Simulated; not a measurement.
# AlCo (Pm-3m) under biaxial strain in the (001) plane, part 2 of 2

Wanted: the shifts of the zone-centre modes of AlCo (Pm-3m) with strain.

DFT PBEsol, scalar-relativistic, plane waves, PAW; PAW set soft_1.

So far. Step 3 (Tight relaxation): The forces vanish by symmetry and the pressure is 0.001 GPa, within the tolerances set. The cell now holds 11.24 Å³/atom.

### Step 4. Modes at rest

Phonons follow from the second derivative of the energy, found here by linear response.

The modes at rest are the reference of the series.

Contents of input.yaml:

```yaml
crystal:
  lattice:
    - [2.8222089286, 0.0, 0.0]
    - [0.0, 2.8222089286, 0.0]
    - [0.0, 0.0, 2.8222089286]
  atoms:
    - { symbol: Al, position: [0.0, 0.0, 0.0] }
    - { symbol: Co, position: [0.5, 0.5, 0.5] }
kpoints:
  mp_grid: { grid: [16, 16, 16] }
hamiltonian:
  xc: pbesol
  pseudopotentials: { kind: paw, paw: { folder: soft_1 }, xc_functional: pbe }
scf:
  occupations: { method: methfessel_paxton, width: 0.2 }
output:
  eigenvalues: true
phonons:
  method: dfpt
```

Started as:

```
$ dft run input.yaml --threads 4 --pin off --max-ram 10240MiB --backend cpu --events-out ev --progress --plain --runs-dir out
```

Numbers of over 12 decimals in the logs are rounded to 6 here.

The program printed:

```text
[...]
Crystal: 2 atoms, lattice volume = 22.479 Å³
Basis set: ecut = 420 eV, 461 PW (Γ), exchange–correlation on 40×40×40 points (8 copies of the dense FFT grid, shifted against one another)
Bands: 14, of which v1, the nominal top of the filled ones, is band 10 counted from 1 (9 counted from 0)
Symmetry: 48 space group operations
k-points: 405 of 4096 (irreducible under 8 space group operations, time reversal used)
[...]
SCF iter   1: F=—  HF=-5618.992146 eV  |F-HF|=—  |Δ(HF+E_count)|=         —  Δρ=7.01e-2  dr2=9.44e-1  ethr=3.10e-3  ⟨swp⟩=4.1  Hψ=25778  notcnv=0
[...]
SCF iter   9: F=-5618.777913 eV  HF=-5618.777913 eV  |F-HF|=9.09e-13  |Δ(HF+E_count)|=  2.27e-11  S|Δr|=    0.00e0  Δρ=4.59e-8  dr2=4.24e-13  ethr=1.00e-12  ⟨swp⟩=5.1  Hψ=23075  notcnv=0
SCF 1 converged in 9 iterations: F = -5618.777913 eV  dr2 = 4.24e-13
[...]
DFPT response loops at Γ: preconditioner auto → Kerker (q_TF=auto, 2.676 Å⁻¹) (partly filled bands, converged f_vac=0.000); β = 1.00, the filter's whole step (`scf.mixing.beta` (0.50) is not read by the response loops under this deck's `scf.mixing.preconditioner`; to damp them name `kerker` or `kerker_dos`, under which they read `scf.mixing.beta`, and type it under 1.00, their step now; both keys bind the ground state too); Broyden in place of MSR1
SCF converged after 9 iterations
[...]
Free energy (F): -5618.777913 eV
[...]
Internal energy: -5618.779781 eV  (E = F + TS)
E sigma→0 (E₀):  -5618.778380 eV
Entropy (-TS):   0.001868 eV (0.934 meV/atom)
Fermi energy:    14.862562 eV
[...]
--- Band table (eV; the first three rows and the last of 405) ---
  k-point 0: bands = [... 6 lower, 11.7182, 14.0017, 14.0017, 14.0017, 20.9375, 20.9375, 20.9375, 23.6916]
  k-point 1: bands = [... 6 lower, 11.7398, 13.9592, 13.9592, 14.0062, 20.1818, 21.0437, 21.0437, 23.6788]
  k-point 2: bands = [... 6 lower, 11.8020, 13.8425, 13.8425, 14.0191, 18.8392, 21.3520, 21.3520, 23.6409]
  k-point 404: bands = [... 6 lower, 10.7726, 14.6327, 14.6327, 17.1846, 17.1846, 17.1846, 19.2535, 20.3869]
--- Phonons (Γ-DFPT): 2 representative perturbations + reference, on 405 of 4096 k-points (Σ response iterations 6) ---
  k mesh reduced under 8 symmetry operations, with k and −k counted as one. Each operation leaves every solved perturbation unchanged. A smaller set is not used because it would not reduce the number of displacements times k-points to solve
  ASR residual: 2.111e-5 → 0.000e0 eV/Å²; symmetrization residual: 2.439e-6 eV/Å²
  ASR residual per site (eV/Å²): 3.63e-6 2.11e-5
  Γ frequencies (cm⁻¹): 0.00 0.00 0.00 339.92 339.92 339.92
  non-analytic LO–TO correction: not included (Born effective charges unavailable; polar crystals: no LO–TO splitting at Γ)
```

Wall time 7.2 s (4 threads of Arm Neoverse V2, shared host); peak memory 0.64 GiB.

Numbers from this step:

```yaml
sum_rule_residual_before_enforcement: 2.11e-5 eV/Å²
point_group: m-3m
highest_optical_mode_at_the_zone_centre_no_lo_to_term: 339.9 cm⁻¹
lowest_optical_zone_centre_mode: 339.9 cm⁻¹
```

Patterns of degenerate modes are one choice out of their space. The modes at Γ (shares of kinetic energy by element, %):

| mode | frequency (cm⁻¹) | symmetry | Al % | Co % |
| --- | --- | --- | --- | --- |
| 1 | 0.0 | acoustic | 31 | 69 |
| 2 | 0.0 | acoustic | 31 | 69 |
| 3 | 0.0 | acoustic | 31 | 69 |
| 4 | 339.9 | T1u | 69 | 31 |
| 5 | 339.9 | T1u | 69 | 31 |
| 6 | 339.9 | T1u | 69 | 31 |

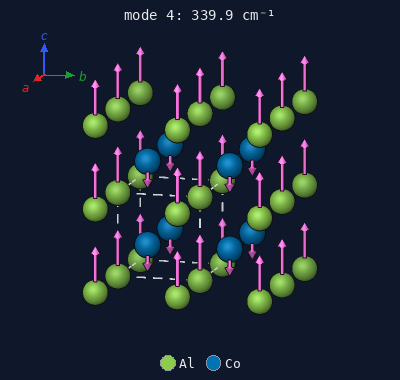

Displacement patterns of mode 4 at Γ; arrows are exaggerated. 2×2×2 cells are drawn. Some periodic images of atoms are drawn too.

Before it was imposed, the acoustic sum rule was missed by 2.1e-5 eV/Å². Small misses are needed for a sound result but don't prove that mesh and cutoff are converged. The lowest optical mode is real, 340 cm⁻¹.

### Step 5. A member of the series: biaxial strain of +4 % in the (001) plane

The cell takes a biaxial strain of +4 % in the (001) plane. The strained lengths are held, while the rest of the cell and the atoms relax.

input.yaml, the sections that differ from step 4:

```yaml
crystal:
  lattice:
    - [2.9350972858, 0.0, 0.0]
    - [0.0, 2.9350972858, 0.0]
    - [0.0, 0.0, 2.7636579838]
  atoms:
    - { symbol: Al, position: [0.0, 0.0, 0.0] }
    - { symbol: Co, position: [0.5, 0.5, 0.5] }
output:
  forces: true
  stress: true
  eigenvalues: true
relax:
  adjacent_minimum: "off"
  f_tol: 0.001
  max_steps: 60
  cell: { stress_tol: 0.01, fix: [a, b, gamma] }
# kpoints, hamiltonian, scf: as in step 4
# phonons: removed
```

The program printed:

```text
[...]
Crystal: 2 atoms, lattice volume = 23.808 Å³
Basis set: ecut = 420 eV, 461 PW (Γ), exchange–correlation on 40×40×40 points (8 copies of the dense FFT grid, shifted against one another)
Bands: 14, of which v1, the nominal top of the filled ones, is band 10 counted from 1 (9 counted from 0)
Symmetry: 16 space group operations
[...]
k-points: 405 of 4096
[...]
k-point 404: bands = [... 6 lower, 10.1499, 13.6475, 13.8875, 16.2389, 16.2389, 16.4645, 17.9025, 18.7156]
--- Relaxed structure (4 steps of the walk, 4 accepted, 1 SCFs on fresh bases) ---
[...]
cell:  # Å, volume = 23.6697 Å³
    - [2.9350972858, 0.0, 0.0]
    - [0.0, 2.9350972858, 0.0]
    - [0.0, 0.0, 2.747568]
  atoms:
    - { symbol: Al, position: [0, 0, 0.0] }
    - { symbol: Co, position: [0.5, 0.5, 0.5] }
[key lines of the parts left out:]
SCF converged after 5 iterations
Free energy (F): -5618.705128 eV
Fermi energy:    13.894461 eV
P = ⅓ Tr σ = -8.3306 GPa (-83.306 kbar)
```

It took 8 s on 4 threads; peak memory 0.42 GiB; 29 s of CPU time.

Step by step:

| step | energy less that of the first step (eV) | largest force component (eV/Å) | pressure (GPa) | volume (Å³) |
| --- | --- | --- | --- | --- |
| 1 | 0.0000 | 0.0000 | -9.33 | 23.81 |
| 2 | -0.0008 | 0.0000 | -8.58 | 23.70 |
| 3 | -0.0009 | 0.0000 | -8.32 | 23.67 |
| 4 | -0.0009 | 0.0000 | -8.33 | 23.67 |
| 5* | -0.0009 | 0.0000 | -8.33 | 23.67 |

Relaxation steps marked * repeat the geometry before them on a plane-wave basis chosen anew for their cell, so energy and pressure can jump there.

The run keeps the 16 symmetry operations that it works with, so distortions that break them were not tested.

| conventional cell, symmetrised | before | after | change |
| --- | --- | --- | --- |
| a (Å) | 2.935 | 2.935 | +0.0 % |
| b (Å) | 2.935 | 2.935 | +0.0 % |
| c (Å) | 2.764 | 2.748 | -0.6 % |
| volume (Å³/atom) | 11.90 | 11.83 | -0.6 % |

The relaxed structure:

```xyz
2
Lattice="2.9351 0.0000 0.0000 0.0000 2.9351 0.0000 0.0000 0.0000 2.7476" Properties=species:S:1:pos:R:3 pbc="T T T"
Al    0.0000    0.0000    0.0000
Co    1.4675    1.4675    1.3738
```

This step gave:

```
pressure        : -8.331 GPa
volume per atom : 11.83 Å³
```

The forces vanish by symmetry.

The cell shrank by 0.6 % in volume.

### Step 6. Modes of this member: biaxial strain of +4 % in the (001) plane

The zone-centre modes follow for biaxial strain of +4 % in the (001) plane.

input.yaml, the sections that differ from step 5:

```yaml
crystal:
  lattice:
    - [2.9350972858, 0.0, 0.0]
    - [0.0, 2.9350972858, 0.0]
    - [0.0, 0.0, 2.7475684518]
  atoms:
    - { symbol: Al, position: [0.0, 0.0, 0.0] }
    - { symbol: Co, position: [0.5, 0.5, 0.5] }
output:
  eigenvalues: true
phonons:
  method: dfpt
# kpoints, hamiltonian, scf: as in step 5
# relax: removed
```

The program printed:

```text
zone centre: on kpoints.mp_grid the ground state, and the responses unless they are solved on pairs of k-points, stand on 729 of the mesh's 4096 k-points, reduced under 8 symmetry operations, with k and −k counted as one. Each operation leaves every solved displacement unchanged or reverses it
[...]
Crystal: 2 atoms, lattice volume = 23.670 Å³
Basis set: ecut = 420 eV, 461 PW (Γ), exchange–correlation on 40×40×40 points (8 copies of the dense FFT grid, shifted against one another)
Bands: 14, of which v1, the nominal top of the filled ones, is band 10 counted from 1 (9 counted from 0)
Symmetry: 16 space group operations
k-points: 729 of 4096 (irreducible under 8 space group operations)
[...]
SCF iter   1: F=—  HF=-5618.954508 eV  |F-HF|=—  |Δ(HF+E_count)|=         —  Δρ=7.97e-2  dr2=1.32e0  ethr=3.10e-3  ⟨swp⟩=4.1  Hψ=46442  notcnv=0
[...]
SCF iter   9: F=-5618.705128 eV  HF=-5618.705128 eV  |F-HF|=1.82e-12  |Δ(HF+E_count)|=  1.00e-11  S|Δr|=    0.00e0  Δρ=8.60e-8  dr2=1.15e-12  ethr=1.00e-12  ⟨swp⟩=5.1  Hψ=41300  notcnv=0
SCF 1 converged in 9 iterations: F = -5618.705128 eV  dr2 = 1.15e-12
[...]
SCF converged after 9 iterations
[...]
Free energy (F): -5618.705128 eV
[...]
Internal energy: -5618.702958 eV  (E = F + TS)
E sigma→0 (E₀):  -5618.704586 eV
Entropy (-TS):   -0.002171 eV (-1.085 meV/atom)
Fermi energy:    13.894461 eV
[...]
--- Band table (eV; the first three rows and the last of 729) ---
  k-point 0: bands = [... 6 lower, 11.1174, 13.0143, 13.2860, 13.2860, 19.0094, 19.0094, 21.4373, 22.3498]
  k-point 1: bands = [... 6 lower, 11.1255, 13.0203, 13.2322, 13.2322, 19.1256, 19.1256, 20.3727, 22.3495]
  k-point 2: bands = [... 6 lower, 11.1340, 13.0375, 13.0868, 13.0868, 18.8379, 19.4593, 19.4593, 22.3483]
  k-point 728: bands = [... 6 lower, 10.1499, 13.6475, 13.8875, 16.2389, 16.2389, 16.4645, 17.9025, 18.7156]
[...]
ASR residual: 4.021e-5 → 0.000e0 eV/Å²; symmetrization residual: 1.984e-6 eV/Å²
  ASR residual per site (eV/Å²): 1.39e-5 4.02e-5
  Γ frequencies (cm⁻¹): 0.00 0.00 0.00 306.03 306.03 308.62
[...]
```

Wall time 20 s (4 threads); peak memory 0.95 GiB.

Numbers from this step:

```
sum-rule residual before enforcement                    : 4.02e-5 eV/Å²
point group                                             : 4/mmm
highest optical mode at the zone centre (no LO-TO term) : 308.6 cm⁻¹
lowest optical zone-centre mode                         : 306.0 cm⁻¹
```

Patterns of degenerate modes are one choice out of their space. Modes at Γ, with each element's share of the kinetic energy:

| mode | frequency (cm⁻¹) | symmetry | Al % | Co % |
| --- | --- | --- | --- | --- |
| 1 | 0.0 | acoustic | 31 | 69 |
| 2 | 0.0 | acoustic | 31 | 69 |
| 3 | 0.0 | acoustic | 31 | 69 |
| 4 | 306.0 | Eu | 69 | 31 |
| 5 | 306.0 | Eu | 69 | 31 |
| 6 | 308.6 | A2u | 69 | 31 |

The lowest optical mode is real, 306 cm⁻¹, and the highest lies at 308.6 cm⁻¹.

Between step 4 and this run (strain 4 %) the value for the highest optical mode at the zone centre (no LO-TO term) moves from 340 cm⁻¹ to 309 cm⁻¹ (-9 %).

### Step 7. Relaxation of a member: biaxial strain of -4 % in the (001) plane

The cell takes a biaxial strain of -4 % in the (001) plane. The strained lengths are held, while the rest of the cell and the atoms relax.

input.yaml, the sections that differ from step 6:

```yaml
crystal:
  lattice:
    - [2.7093205714, 0.0, 0.0]
    - [0.0, 2.7093205714, 0.0]
    - [0.0, 0.0, 2.9206504611]
  atoms:
    - { symbol: Al, position: [0.0, 0.0, 0.0] }
    - { symbol: Co, position: [0.5, 0.5, 0.5] }
output:
  forces: true
  stress: true
  eigenvalues: true
relax:
  adjacent_minimum: "off"
  f_tol: 0.001
  max_steps: 60
  cell: { stress_tol: 0.01, fix: [a, b, gamma] }
# kpoints, hamiltonian, scf: as in step 6
# phonons: removed
```

The program printed:

```text
[...]
Crystal: 2 atoms, lattice volume = 21.439 Å³
Basis set: ecut = 420 eV, 421 PW (Γ), exchange–correlation on 40×40×40 points (8 copies of the dense FFT grid, shifted against one another)
Bands: 14, of which v1, the nominal top of the filled ones, is band 10 counted from 1 (9 counted from 0)
Symmetry: 16 space group operations
[...]
k-points: 405 of 4096
[...]
k-point 404: bands = [... 6 lower, 11.2541, 15.0906, 15.4532, 17.6010, 17.9614, 17.9614, 20.2271, 20.8477]
--- Relaxed structure (5 steps of the walk, 5 accepted, 2 SCFs on fresh bases) ---
[...]
cell:  # Å, volume = 21.7235 Å³
    - [2.7093205714, 0, 0]
    - [0, 2.7093205714, 0]
    - [0, 0, 2.959433]
  atoms:
    - { symbol: Al, position: [0, 0, 0] }
    - { symbol: Co, position: [0.5, 0.5, 0.5] }
[key lines of the parts left out:]
SCF converged after 6 iterations
Free energy (F): -5618.709323 eV
Fermi energy:    15.276083 eV
P = ⅓ Tr σ = 8.1500 GPa (81.500 kbar)
```

Elapsed: 11 s, on 4 threads; peak memory 0.4 GiB; 42 s of CPU time.

The steps of the relaxation:

| step | energy less that of the first step (eV) | largest force component (eV/Å) | pressure (GPa) | volume (Å³) |
| --- | --- | --- | --- | --- |
| 1 | 0.0000 | 0.0000 | 10.97 | 21.44 |
| 2 | -0.0020 | 0.0000 | 9.72 | 21.56 |
| 3 | -0.0029 | 0.0000 | 8.24 | 21.71 |
| 4 | -0.0029 | 0.0000 | 8.16 | 21.72 |
| 5* | -0.0031 | 0.0000 | 8.16 | 21.72 |
| 6 | -0.0031 | 0.0000 | 8.15 | 21.72 |
| 7* | -0.0031 | 0.0000 | 8.15 | 21.72 |

Relaxation steps marked * repeat the geometry before them on a plane-wave basis chosen anew for their cell, so energy and pressure can jump there.

The run keeps the 16 symmetry operations that it works with, so distortions that break them were not tested.

| conventional cell, symmetrised | before | after | change |
| --- | --- | --- | --- |
| a (Å) | 2.709 | 2.709 | -0.0 % |
| b (Å) | 2.709 | 2.709 | -0.0 % |
| c (Å) | 2.921 | 2.959 | +1.3 % |
| volume (Å³/atom) | 10.72 | 10.86 | +1.3 % |

The relaxed structure:

```cif
data_structure
_symmetry_space_group_name_H-M 'P 1'
_symmetry_Int_Tables_number 1
_cell_length_a 2.7093
_cell_length_b 2.7093
_cell_length_c 2.9594
_cell_angle_alpha 90.000
_cell_angle_beta 90.000
_cell_angle_gamma 90.000
_cell_volume 21.72
loop_
_atom_site_label
_atom_site_type_symbol
_atom_site_fract_x
_atom_site_fract_y
_atom_site_fract_z
_atom_site_occupancy
Al1 Al 0.00000 0.00000 0.00000 1
Co2 Co 0.50000 0.50000 0.50000 1
```

This step gave:

* pressure: 8.150 GPa
* volume per atom: 10.86 Å³

The forces vanish by symmetry.

The cell grew by 1.3 % in volume.

### Step 8. Modes of this member: biaxial strain of -4 % in the (001) plane

The zone-centre modes follow for biaxial strain of -4 % in the (001) plane.

input.yaml, the sections that differ from step 7:

```yaml
crystal:
  lattice:
    - [2.7093205714, 0.0, 0.0]
    - [0.0, 2.7093205714, 0.0]
    - [0.0, 0.0, 2.9594327183]
  atoms:
    - { symbol: Al, position: [0.0, 0.0, 0.0] }
    - { symbol: Co, position: [0.5, 0.5, 0.5] }
output:
  eigenvalues: true
phonons:
  method: dfpt
# kpoints, hamiltonian, scf: as in step 7
# relax: removed
```

The program printed:

```text
[...]
Crystal: 2 atoms, lattice volume = 21.723 Å³
Basis set: ecut = 420 eV, 421 PW (Γ), exchange–correlation on 40×40×40 points (8 copies of the dense FFT grid, shifted against one another)
Bands: 14, of which v1, the nominal top of the filled ones, is band 10 counted from 1 (9 counted from 0)
Symmetry: 16 space group operations
k-points: 729 of 4096 (irreducible under 8 space group operations)
[...]
k-point 2: bands = [... 6 lower, 12.3265, 14.4015, 14.4015, 14.8492, 18.0872, 23.2434, 23.2434, 24.6247]
  k-point 728: bands = [... 6 lower, 11.2541, 15.0906, 15.4532, 17.6010, 17.9614, 17.9614, 20.2271, 20.8477]
[...]
ASR residual: 1.562e-5 → 0.000e0 eV/Å²; symmetrization residual: 1.449e-6 eV/Å²
  ASR residual per site (eV/Å²): 1.56e-5 3.81e-6
  Γ frequencies (cm⁻¹): 0.00 0.00 0.00 352.85 352.85 364.02
[...]
[key lines of the parts left out:]
SCF converged after 10 iterations
Free energy (F): -5618.709323 eV
Fermi energy:    15.276083 eV
```

It took 19 s on 4 threads; peak memory 0.91 GiB.

This step gave:

```yaml
sum_rule_residual_before_enforcement: 1.56e-5 eV/Å²
highest_optical_mode_at_the_zone_centre_no_lo_to_term: 364.0 cm⁻¹
lowest_optical_zone_centre_mode: 352.9 cm⁻¹
```

Patterns of degenerate modes are one choice out of their space. The modes at Γ (shares of kinetic energy by element, %):

| mode | frequency (cm⁻¹) | symmetry | Al % | Co % |
| --- | --- | --- | --- | --- |
| 1 | 0.0 | acoustic | 31 | 69 |
| 2 | 0.0 | acoustic | 31 | 69 |
| 3 | 0.0 | acoustic | 31 | 69 |
| 4 | 352.9 | Eu | 69 | 31 |
| 5 | 352.9 | Eu | 69 | 31 |
| 6 | 364.0 | A2u | 69 | 31 |

The lowest optical mode is real, 353 cm⁻¹, and the highest lies at 364.0 cm⁻¹.

For the highest optical mode at the zone centre (no LO-TO term), step 4 gave 340 cm⁻¹; this run, with strain -4 %, gives 364 cm⁻¹ (+7 %).

### Step 9. All members side by side

The members are set side by side, also those not shown above.

Stress is positive in compression; energies are extrapolated to zero smearing, and E0 is that at rest; the edges not held and the atoms are relaxed in each cell; all runs use 16×16×16 k points and Methfessel-Paxton smearing of 0.2 eV. State of the crystal along the series:

| strain (%) | in-plane stress (GPa) | free strain along [001] (%) | E - E0 (meV/atom) |
| --- | --- | --- | --- |
| -4 | 12.22 | 4.862 | 34.74 |
| -3 | 9.111 | 3.488 | 19.68 |
| -2 | 6.069 | 2.206 | 8.957 |
| -1 | 3.059 | 1.024 | 2.296 |
| 0 | 5.46e-4 | 0 | 0 |
| 1 | -3.292 | -0.7902 | 2.411 |
| 2 | -6.552 | -1.46 | 9.533 |
| 3 | -9.624 | -2.075 | 21.1 |
| 4 | -12.49 | -2.645 | 36.9 |

Optical modes are counted from below at rest and tracked from member to member by their patterns, and modes that stay within 0.3 cm⁻¹ of each other stand once; labels, where given, are those at rest; the edges not held and the atoms are relaxed in each cell; all runs use 16×16×16 k points and Methfessel-Paxton smearing of 0.2 eV. Optical modes along the series:

| strain (%) | optical mode 1 T1u, singlet (cm⁻¹) | optical mode 2 T1u, doublet (cm⁻¹) |
| --- | --- | --- |
| -4 | 364 | 352.9 |
| -3 | 358.7 | 351.4 |
| -2 | 352.9 | 348.9 |
| -1 | 346.8 | 345.2 |
| 0 | 339.9 | 339.9 |
| 1 | 332.3 | 332.6 |
| 2 | 324.4 | 324.2 |
| 3 | 316.5 | 315.4 |
| 4 | 308.6 | 306 |

Value and slope at zero strain of a cubic (a lower polynomial where under five rows exist) through the rows within 2 % of rest. Slopes at rest:

| mode | frequency (cm⁻¹) | shift per percent of strain (cm⁻¹) | shift per GPa of compressive stress (cm⁻¹) |
| --- | --- | --- | --- |
| optical mode 1 T1u, singlet | 339.9 | -7.28 | 2.29 |
| optical mode 2 T1u, doublet | 339.8 | -6.32 | 1.99 |

### Step 10. Summary of results

* members: 9
* highest optical mode at the zone centre (no LO-TO term), at rest: 339.9 cm⁻¹
* biaxial modulus in the (001) plane: 318 GPa
* optical mode 1 T1u, singlet, shift per percent: -7.28 cm⁻¹
* optical mode 2 T1u, doublet, shift per percent: -6.32 cm⁻¹

In words: The stress changes by 3.18 GPa for each percent, a biaxial modulus of 318 GPa in the (001) plane. For each percent the free edge responds with -0.90 %. The strain lowers the symmetry: the level at 339.9 cm⁻¹ splits, into 364.0 and 352.9 cm⁻¹ at -4 %. Within 2 % of rest optical mode 2 T1u, doublet bends away from a straight line, so a single slope holds only near rest. The fastest shift in the table of slopes is -7.3 cm⁻¹ for each percent (optical mode 1 T1u, singlet), or 2.3 cm⁻¹ for each GPa of compressive stress. For small strain, the measured shift of a line that Raman or infrared light can see, divided by its slope, estimates the stress, if the state of stress is of this kind. These are harmonic frequencies at zero temperature: anharmonic shifts, linewidths and thermal expansion are left out. With no gap, or one that is small against the smearing, the frequencies hang on the k mesh and the smearing, most of all near Kohn anomalies. The runs are without spin polarisation, although Co often carries a moment. The PAW files were made for PBE; the program adapts parts of them to the functional of the run, but their partial waves stay those of PBE, an approximation that was not tested in this session. Only the zone centre was solved, so an instability at another wavevector cannot show here.

[Logs are printed without paths, hosts, clocks, repeated set-up lines and the standing remarks that a program may print on its own settings, such as how far it seeks lower states.]

[Hosts, paths, dates, database ids (printed as entryN), source tags and the programs' standing remarks are cut or masked in the printed files.]
